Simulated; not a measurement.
# ε₂ of CdF₂: LDA, r²SCAN and PBE compared

CdF₂, cubic, space group Fm3̄m (No. 225); a = 5.388 Å. The same cell was run with LDA, r²SCAN and PBE on 8 × 8 × 8 k-points, for independent particles. The plot shows ε₂.

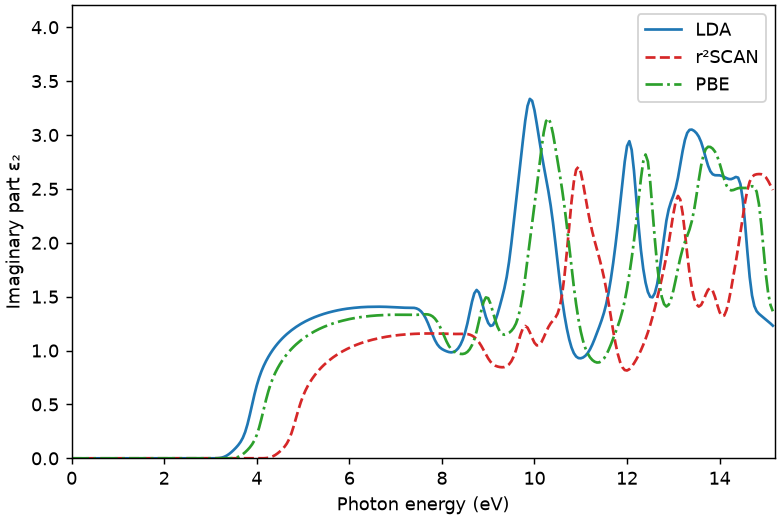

| functional | smallest vertical gap (eV) | ε∞ | one peak of ε₂ (eV) |
| --- | --- | --- | --- |
| LDA | 3.29 | 3.08 | 9.9 |
| r²SCAN | 4.31 | 2.70 | 10.9 |
| PBE | 3.60 | 2.95 | 10.3 |

r²SCAN opens the widest vertical gap, 4.31 eV, 1.02 eV more than LDA, and has the lowest ε∞. Small bumps can be left over from the k-mesh. The attraction between electron and hole is left out; it would move strength to lower energies. Local fields are left out. With LDA the smallest gap of all, 2.87 eV on the mesh, is indirect; the weak absorption that sets in there needs phonons and is missing here. All of these functionals as a rule give too small a gap.

Unless a measurement is named, the values are calculated.

Measured cost of the runs behind these results (SCF and optical response, CdF2, 3 atoms, k-mesh 7×7×7, dense mesh 8×8×8), all on 4 threads of Intel Xeon 6975P-C (Granite Rapids), shared host:

| level | cutoff | wall time |
| --- | --- | --- |
| PBE | 420 eV | 3.1 s |
| LDA | 420 eV | 3.2 s |
| r2SCAN | 500 eV | 4.5 s |
